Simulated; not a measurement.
CH$_{5}$NO$_{2}$Zn: single-point calculation

- system: CH$_{5}$NO$_{2}$Zn
- method: RKS BHLYP-d3bjatm/def2-mTZVPP

The geometry comes from this level: PBE0-D4/def2-TZVP. Figures and captions count atoms from 1; the log counts them from 0 in places.

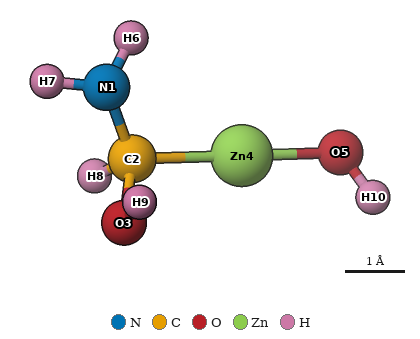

Fig. 1: The input geometry (ball-and-stick view, seen at a tilt; atoms are numbered from 1 in the order of the input). Sticks mark near contacts.

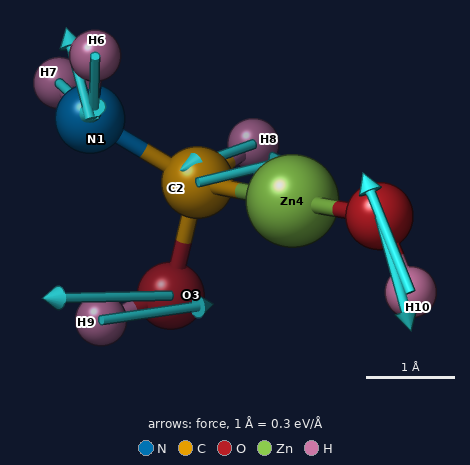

Fig. 2: Forces on the atoms as teal arrows (ball-and-stick view, seen at a tilt; atoms are numbered from 1 in the order of the input); the smallest are left out. The largest act on O3 (0.56 eV/Å); H9 (0.49 eV/Å); H10 (0.45 eV/Å); O5 (0.41 eV/Å), among others. The geometry is not a stationary point of this energy.

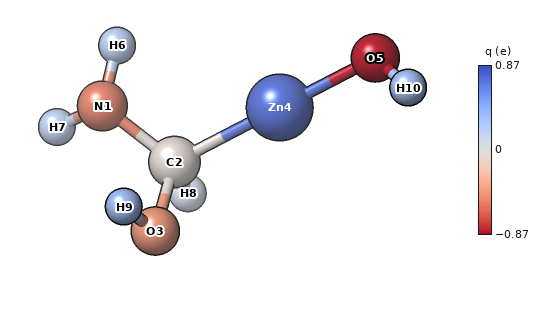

Fig. 3: Mulliken charges, as the colour of each atom (ball-and-stick view, seen at a tilt; atoms are numbered from 1 in the order of the input; Mulliken charges depend strongly on the basis). By element: N −0.59, C −0.05, O −0.83 to −0.46, Zn +0.73 and H +0.11 to +0.32 e.

The input and output of the run follow.

## Input
```yaml
crystal:
  periodic: [false, false, false]
  atoms:
    - {symbol: N, position_ang: [-0.289435, 0.929682, 1.311056]}
    - {symbol: C, position_ang: [-0.271365, -0.317902, 0.587973]}
    - {symbol: O, position_ang: [0.785448, -1.131201, 1.091582]}
    - {symbol: Zn, position_ang: [-0.043433, -0.118258, -1.356744]}
    - {symbol: O, position_ang: [0.140787, 0.060293, -3.118881]}
    - {symbol: H, position_ang: [-0.693466, 1.697276, 0.797172]}
    - {symbol: H, position_ang: [-0.753753, 0.850677, 2.208862]}
    - {symbol: H, position_ang: [-1.166468, -0.927708, 0.763156]}
    - {symbol: H, position_ang: [1.515820, -0.526711, 1.262460]}
    - {symbol: H, position_ang: [0.775854, -0.516168, -3.546647]}
basis:
  gaussian: {orbitals: def2-mTZVPP, nuclear_model: gaussian}
hamiltonian: {xc: {name: BHLYP}, dispersion: d3bjatm, pseudopotentials: {relativity: scalar}}
output: {forces: true}
```

Command:
```bash
dft run in.yaml --threads 4 --pin off --events-out ev --progress --plain --max-ram 10444MiB
```

## Log
```
Functional definition: BHLYP
  name "BHLYP"
  cite "Becke, J. Chem. Phys. 98, 1372 (1993) doi:10.1063/1.464304"
  cite "Becke, Phys. Rev. A 38, 3098 (1988) doi:10.1103/PhysRevA.38.3098"
  cite "Lee, Yang & Parr, Phys. Rev. B 37, 785 (1988) doi:10.1103/PhysRevB.37.785"
  parameter a = 0.5
  exchange = (1 - a)*b88_x + a*exact_x
  correlation = lyp_c
1427 factors; integrals over basis functions are off by at most 1.2e-3 eV
mean field evaluation 1: about -55472.4204 eV, gradient 7.7e1 eV
mean field evaluation 2: about -55465.0568 eV, gradient 1.0e2 eV
mean field evaluation 4: about -55482.2328 eV, gradient 4.3e0 eV
mean field evaluation 8: about -55482.2975 eV, gradient 1.6e-1 eV
mean field evaluation 16: about -55482.2975 eV, gradient 5.1e-5 eV
mean field -55482.29752274 eV, -2038.9368267087 hartree, gradient 5.1e-5 eV, S^2 0.000000; 0 other end points of the search recorded, 0 dependent functions left out
the calculation of the forces begins
reference -55482.29768705 eV, -2038.9368327470 hartree; 32, 32 occupied and 117, 117 virtual orbitals, 1427 factors
Total energy: -55482.54012707 eV, -2038.9457422535 hartree
Relativity: scalar
Atom 0 at    -0.289435     0.929682     1.311056 Å, force    -0.252866     0.175385     0.129605 eV/Å
Atom 1 at    -0.271365    -0.317902     0.587973 Å, force    -0.263663    -0.256016    -0.087451 eV/Å
Atom 2 at     0.785448    -1.131201     1.091582 Å, force     0.311755     0.468875     0.036938 eV/Å
Atom 3 at    -0.043433    -0.118258    -1.356744 Å, force     0.025869    -0.003491     0.006615 eV/Å
Atom 4 at     0.140787     0.060293    -3.118881 Å, force     0.286254    -0.279981    -0.097483 eV/Å
Atom 5 at    -0.693466     1.697276     0.797172 Å, force     0.098680    -0.279021     0.194513 eV/Å
Atom 6 at    -0.753753     0.850677     2.208862 Å, force     0.145567     0.038213    -0.332003 eV/Å
Atom 7 at    -1.166468    -0.927708     0.763156 Å, force     0.257629     0.237250    -0.002390 eV/Å
Atom 8 at     1.515820    -0.526711     1.262460 Å, force    -0.307669    -0.374128    -0.044943 eV/Å
Atom 9 at     0.775854    -0.516168    -3.546647 Å, force    -0.301555     0.272914     0.196598 eV/Å
Dipole moment:    -0.095195     0.121828     0.238371 e Å
```

## Results in brief

```json
{"quantity": "outcome", "value": "converged"}
{"quantity": "total energy", "value": "−55482.5401 eV"}
{"quantity": "mean-field energy", "value": "−55482.2977 eV"}
{"quantity": "dispersion energy", "value": "−0.2424 eV"}
{"quantity": "SCF solution under orbital rotations", "value": "stable"}
{"quantity": "largest force (length of the vector)", "value": "0.564 eV/Å"}
{"quantity": "dipole moment", "value": "1.36 D"}
{"quantity": "hardware", "value": "4 threads of Arm Neoverse V1, 23 GiB of memory available, shared host"}
{"quantity": "wall time", "value": "3.1 s (CPU time 11 s)"}
{"quantity": "peak memory", "value": "0.38 GiB"}
```
